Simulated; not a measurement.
# Fe_Mg in MgO (Fm-3m), charge +1, part 2 of 2

Aim: the structure, spin and electronic states of Fe_Mg in MgO (Fm-3m) with charge +1. The model is a cell of 54 host atoms with 1 Mg taken out and 1 Fe put in.

Plane-wave PAW DFT, r2SCAN; relaxation and single points of a defect supercell at fixed charge in a uniform background.

So far: The starting structure; Relaxation, r2SCAN.

In doubt: on Fe and Co compounds r2SCAN can change the orbital order between nearby geometries, unless the shell is half filled (step 3), which bears on forces and vibrations.

## Step 3: Levels and charges at this geometry

Level of this step: plane-wave PAW DFT, r2SCAN; single point of a charged defect supercell on the structure relaxed with r2SCAN; PAW set soft_1.

Defect states can disperse in a cell of this size, so the energy is taken again at a 2×2×2 shifted mesh, on the relaxed structure. This run also reports how far each state near the gap is spread, and the spin density at the nuclei.

The sampling is now a 2×2×2 shifted mesh.

Input file qp1_M3.point/input.yaml:

```yaml
crystal:
  checkpoint: "../qp1_M3.relax.run"
  host: checkpoint
total_charge: 1
basis:
  ecutwfc: 500
  xc_grid: 2
hamiltonian:
  xc: r2scan
  pseudopotentials: { kind: paw, paw: { folder: soft_1 } }
kpoints:
  mp_grid: { grid: [2, 2, 2], shift: [0.5, 0.5, 0.5] }
magnetization:
  spin_polarized: true
  initial_magnetization: 3
  spin_locking: { lock_magnetization: hard }
scf:
  occupations: { method: fermi_dirac, width: 0.01 }
  max_iter: 100
output:
  forces: true
  eigenvalues: true
  charged_corrections:
    epsilon: 3.24
    static_epsilon: 10.37
    defect_position: [0.666667, 0.666667, 0.333333]
  eigenstates: { localisation: true }
  populations: true
  efg: {}
  band_densities: [{ bands: [v1, v1] }, { bands: [c1, c1] }]
  write_density: true
  write_potential: true
  volumetric_format: npy
checkpoint:
  read: "../qp1_M3.relax.run"
  write: "../qp1_M3.point.run"
  compress: false
  write_wavefunctions: false
  write_every: 100000
```

On the command line:

```
dft run input.yaml --threads 8 --pin off --max-ram 15073MiB --backend cpu --events-out ev --progress --plain --runs-dir out
```

Numbers of over 12 decimals in the logs are rounded to 6 here.

The program printed:

```text
[...]
crystal.checkpoint: the structure is that of <dir>, a `relax` run, at its step 9: its result, under r2scan at a charge of 1 e; 54 atoms read, 1 with a starting moment; crystal.structure_sha256 for this input is
[...]
Crystal: 54 atoms, lattice volume = 502.776 Å³
Basis set: ecut = 500 eV, 12675 PW (Γ), exchange–correlation on 144×144×144 points (8 copies of the dense FFT grid, shifted against one another)
Bands: 274, of which v1, the nominal top of the filled ones, is band 219 counted from 1 (218 counted from 0)
Symmetry: 1 space group operations
[...]
k-points: 4 of 8 (time reversal used)
[...]
Stability of the state it starts from, as read at its close in the collinear treatment: not read, because the mixer in use, unlike msr1, does not test its closes by its own steps (another_mixer); its run was given moments
Starting moments: Σ|m| = 3 μB on 1 of 54 sites; this step starts from the density that it was given
[...]
SCF iter  13: F=-70020.222763 eV  HF=-70020.222763 eV  |F-HF|=3.39e-8  |Δ(HF+E_count)|=   5.64e-7  Δρ=2.85e-6 (↑2.27e-6 ↓2.85e-6)  dr2=4.52e-8  dr2_τ=1.07e-9  dr2_m=2.08e-9  M=3.000 μB ∫|m|=3.321 μB  ethr=2.29e-11  ⟨swp⟩=11.6  Hψ=15584  notcnv=0
SCF 1 converged in 13 iterations: F = -70020.222763 eV  dr2 = 4.52e-8
[...]
this state was not tested for a lower state beside it, because the mixer in use, unlike msr1, does not test its closes by its own steps (another_mixer; see scf.mixing.algorithm and scf.lower_state_search)
SCF converged after 13 iterations
Magnetization: 3.0000 μB (220.0000 up, 217.0000 down)
Absolute magnetization: 3.3329 μB (∫|ρ↑−ρ↓|, with the PAW one-centre terms)
[...]
Per-site moments (μB) at R_I (Å): [(-1.8733960298709822e-5, 0.859549), (0.0010354, 0.860350), (-5.191464460081862e-6, 0.867396), [... 51 left out ...]
Free energy (F): -70020.222763 eV
[...]
Internal energy: -70020.222763 eV  (E = F + TS)
E sigma→0 (E₀):  -70020.222763 eV
Fermi energy:    9.751273 (↑ 9.484259, ↓ 10.139174) eV
[...]
--- Forces (eV/Å), atoms counted from 1 ---
  atom   1  Mg    -0.01348850    -0.00197658    -0.00997678
  atom   2  O     -0.00256911     0.00683155    -0.00264157
  [... 10 atoms left out ...]
  atom  13  Mg    -0.01372836     0.00056863     0.01289703
  [... 14 atoms left out ...]
  atom  28  O     -0.04373605    -0.01705899    -0.00971667
  [... 3 atoms left out ...]
  atom  32  O     -0.00539402     0.01106097    -0.00695826
  [... 1 atom left out ...]
  atom  34  O      0.01143540     0.01777263     0.04386249
  atom  35  Mg     0.01284286     0.00112474    -0.01437664
  [... 3 atoms left out ...]
  atom  39  Mg    -0.00536647    -0.00386051    -0.00640488
  [... 4 atoms left out ...]
  atom  44  O     -0.01170569    -0.01604216    -0.04472058
  [... 1 atom left out ...]
  atom  46  O      0.00508182    -0.01046779     0.00577540
  [... 3 atoms left out ...]
  atom  50  O      0.04373075     0.01800245     0.00855368
  atom  51  Fe    -0.00042143    -0.00030401    -0.00153343
  [... 3 atoms left out ...]
  max |Σ_I F_I| component: 2.11e-2 eV/Å
--- PAW observables at the nuclei: V_zz in 10²¹ V/m², potentials from the cell's mean, atoms counted from 1 ---
  [... 24 lines on atoms farther from the defect left out ...]
  atom  13  Mg V_zz =    +0.310411   η = 0.5548   by run symmetry: allowed
            electrostatic potential = -1105.775318 V   contact ρ = 7811.478123 e/Å³   contact ρ_s (e/Å³): all electrons -0.000428, valence -0.000517
  [... 28 lines on atoms farther from the defect left out ...]
  atom  28  O  V_zz =    +6.030555   η = 0.3257   by run symmetry: allowed
[...]
atom  32  O  V_zz =    +2.202050   η = 0.0031   by run symmetry: allowed
[...]
atom  34  O  V_zz =    +6.044679   η = 0.3254   by run symmetry: allowed
[...]
atom  35  Mg V_zz =    +0.311429   η = 0.5576   by run symmetry: allowed
[...]
atom  39  Mg V_zz =    +0.330513   η = 0.7623   by run symmetry: allowed
[...]
atom  44  O  V_zz =    +6.045851   η = 0.3256   by run symmetry: allowed
[...]
atom  46  O  V_zz =    +2.201553   η = 0.0029   by run symmetry: allowed
[...]
atom  50  O  V_zz =    +6.029617   η = 0.3259   by run symmetry: allowed
[...]
atom  51  Fe V_zz =    +8.913588   η = 0.0069   by run symmetry: allowed
[...]
--- Charged-cell corrections in eV (Makov–Payne, q = +1.000 e, ε = 3.240 of the electrons, 10.370 with the ions) ---
[...]
E_corr1          = +0.807157  (monopole, q²α_M/2εL)
  F Makov-Payne    = n/a  (the rows are of the electrons' constant alone; dft place-levels tells what screens the charge)
[...]
--- Band table (eV; the first three rows and the last of 8) ---
[...]
[... further k-points left out ...]
--- Löwdin populations: 54 sites ---
  site symbol       q [e]    m [muB]
     0     Mg      8.4323     0.0005
     1      O      7.4180     0.0009
  [... 10 atoms left out ...]
    12     Mg      8.4319     0.0002
  [... 14 atoms left out ...]
    27      O      7.2565    -0.0093
  [... 3 atoms left out ...]
    31      O      7.3367     0.1241
  [... 1 atom left out ...]
    33      O      7.2560    -0.0096
    34     Mg      8.4319     0.0002
  [... 3 atoms left out ...]
    38     Mg      8.4322     0.0002
  [... 4 atoms left out ...]
    43      O      7.2560    -0.0096
  [... 1 atom left out ...]
    45      O      7.3367     0.1241
  [... 3 atoms left out ...]
    49      O      7.2564    -0.0093
    50     Fe     14.6449     2.7692
  [... 3 atoms left out ...]
  spilling = 0.008264 (of n_electrons = 437.000000)
--- Band densities, each state counted as filled ---
  window                                       electrons  max residual (eV)  cut levels
  bands: [v1, v1]                    1.000000 + 1.000000             2.0e-4           2
  bands: [c1, c1]                    1.000000 + 1.000000             9.9e-5           0
```

It took 2.9 min on 8 threads of Arm Neoverse N1, shared host; peak memory 6.5 GiB; 22 min of CPU time.

Under r2SCAN at a 2×2×2 shifted mesh the largest force component on this structure is 0.04 eV/Å.

States next to the filling edge at the first k-point, on the run's own zero (eigenstates.tsv). The participation number counts the atoms that a state is spread over, of 54; bands count from 0.

```tsv
spin	band	energy (eV)	occupation	participation	largest share on	share
down	211	7.403	1.00	27.4	O12	0.06
down	212	7.487	1.00	26.4	O12	0.06
down	213	7.502	1.00	25.7	O24	0.05
down	214	7.789	1.00	28.8	O12	0.05
down	215	7.790	1.00	27.6	O22	0.05
down	216	9.469	1.00	1.5	Fe51	0.80
down	217	10.790	0.00	1.4	Fe51	0.85
down	218	10.790	0.00	1.4	Fe51	0.85
down	219	11.895	0.00	1.8	Fe51	0.74
down	220	12.451	0.00	1.8	Fe51	0.74
down	221	13.969	0.00	53.8	O34	0.02
up	214	7.486	1.00	28.1	O26	0.06
up	215	7.542	1.00	22.6	O16	0.07
up	216	7.764	1.00	29.3	Fe51	0.05
up	217	7.788	1.00	27.7	O22	0.05
up	218	7.871	1.00	4.6	Fe51	0.44
up	219	8.969	1.00	3.9	Fe51	0.45
up	220	10.075	0.00	2.9	Fe51	0.55
up	221	13.931	0.00	53.7	O28	0.02
up	222	15.874	0.00	53.2	O34	0.02
up	223	16.597	0.00	48.3	O34	0.03
up	224	16.609	0.00	51.2	O26	0.03
```

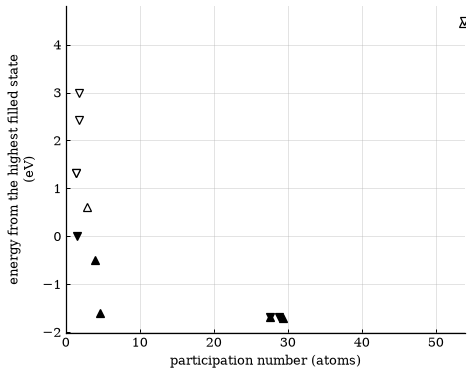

States next to the filling edge at the first k-point: energy against spread. Filled marks are occupied, open marks empty; triangles up and down are the spins.

Under r2SCAN at the first k-point of a 2×2×2 shifted mesh, the highest filled state is spin down, spread over 2 of 54 atoms, and the lowest empty one, 0.61 eV above it, is spin up, spread over 3 of 54 atoms.

Löwdin populations of the atoms near the centre, and their excess over far atoms of the same element, which can also hold differences between inequivalent host sites (the log counts sites from 0):

```tsv
atom	distance from the centre (Å)	electrons	excess
Fe51	0.01	14.645	-
O50	1.99	7.256	-0.162
O34	2.00	7.256	-0.163
O44	2.00	7.256	-0.163
O28	2.00	7.256	-0.162
O32	2.11	7.337	-0.082
O46	2.12	7.337	-0.082
Mg39	2.98	8.432	-0.001
```

The largest moments in the atoms' spheres: Fe51 2.59, O46 0.10, O32 0.10, O44 -0.01, O34 -0.01, O28 -0.01 μB.

Contact couplings A = (2/3) μ0 ge μB gN μN ρs / (2S h), for each element's most abundant magnetic isotope:

```tsv
atom	isotope	distance from the centre (Å)	contact spin density (e/Å³)	A (MHz)
O46	17O	2.12	0.681	-20.4
O32	17O	2.11	0.681	-20.4
Fe51	57Fe	0.01	-1.84	-13.2
O50	17O	1.99	0.127	-3.8
O28	17O	2.00	0.127	-3.8
O34	17O	2.00	0.126	-3.8
O44	17O	2.00	0.126	-3.8
Mg19	25Mg	4.22	0.0678	-0.9
Mg11	25Mg	4.23	0.0673	-0.9
O24	17O	4.69	0.0120	-0.4
```

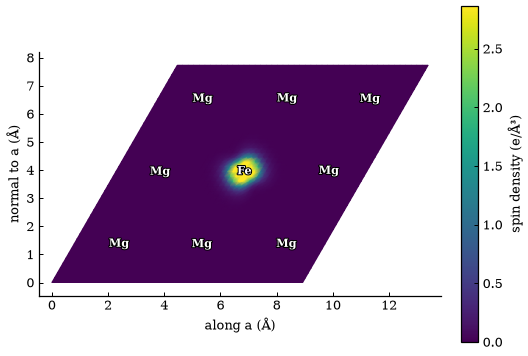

Spin density in the ac plane at fractional y = 0.667, through the centre, with atoms of Mg and Fe within 0.45 Å of it.

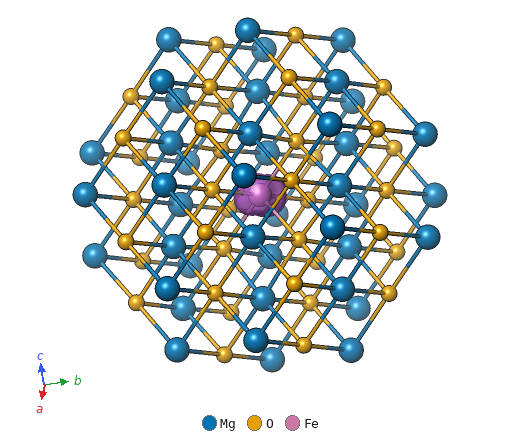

Surface of spin density = 0.36 e/Å³, which holds about 70 % of the integral of its size. Atoms within 5.5 Å of the centre are drawn.

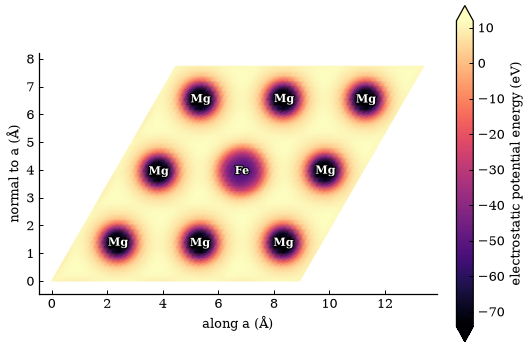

Electrostatic potential energy in the ac plane at fractional y = 0.667, through the centre, with atoms of Mg and Fe within 0.45 Å of it. With pseudopotentials it is smooth inside the atoms' cores, unlike the true potential.

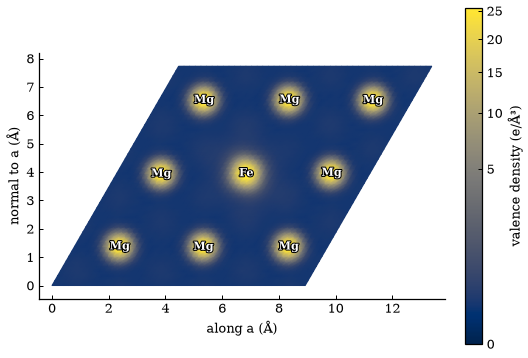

Valence density in the ac plane at fractional y = 0.667, through the centre, with atoms of Mg and Fe within 0.45 Å of it. It is the smooth field of the valence electrons, not physical close to the nuclei. The colour scale is stretched toward low values.

From the caveats of place-levels on the r2SCAN run of this state at a 2×2×2 shifted mesh, each cut to its opening words:

- charge +1 (3 μB): its alignment with the host at atomic sites is doubtful: the cell is too small to show whether the defect's potential has decayed: take a larger one
- charge +1 (3 μB): flagged: stability check not made

## Step 4: Results

- charge: +1
- total moment: 3.00 μB, locked in the input
- energy over the lowest state of this charge, uncorrected: 0.94 eV
- energy gained in the first finished relaxation of this state as set up: 1.44 eV, from the randomly displaced start
- largest displacement from the ideal sites: 0.11 Å
- neighbours of Fe51: O 2.00, O 2.00, O 2.00, O 2.00, O 2.12, O 2.12 Å
- correction by place-levels, image charge and alignment (r2SCAN): 0.41 eV
- move of Fe51 off its site: 0.00 Å
- highest filled state at the first k-point: spin down, spread over 2 of 54 atoms
- lowest empty state at the first k-point: 0.61 eV above it, spin up, spread over 3 of 54 atoms
- largest moment in an atom's sphere: 2.59 μB on Fe51
- largest contact hyperfine coupling: -20 MHz (17O, O46)

**Reading.** At charge +1 the cell relaxes by 1.44 eV from its start (a figure that depends in part on that start) in its first finished relaxation; after the last one (r2SCAN) atoms stand up to 0.11 Å from the ideal sites; at the first k-point the highest filled state is spread over 2 of 54 atoms and the lowest empty one lies 0.61 eV above it. place-levels (r2SCAN) holds charge +1 at 5 μB (lowest), 1 μB (0.88 eV over the lowest) and 3 μB (0.92 eV over the lowest), and puts (+2/+1) at -0.04 eV and (+1/0) at 2.52 eV above the valence top, with a gap of 5.68 eV. Another run of this charge, with another spin or start, lies 0.94 eV lower under r2SCAN at a 2×2×2 shifted mesh, so this is not the ground state. The energy fell by 1.440 eV from the randomly displaced start; against the sites as typed, O44 ends farthest off, by 0.11 Å, once the mean shift is taken out. Keep in mind: the images are only 8.9 Å apart; r2SCAN makes the gap too small and tends to spread out bound carriers.

[Logs are printed without paths, hosts, clocks, repeated set-up lines and the standing remarks that a program may print on its own settings, such as how far it seeks lower states.]

[Hosts, paths, dates, database ids (printed as entryN), source tags and the programs' standing remarks are cut or masked in the printed files.]

[A defect's name tells the site on which it was built; relaxed atoms can leave that site.]

[For some hosts the program warned that the k-mesh of the response run may be too coarse for force constants and the static dielectric constant; such warnings are not shown here.]
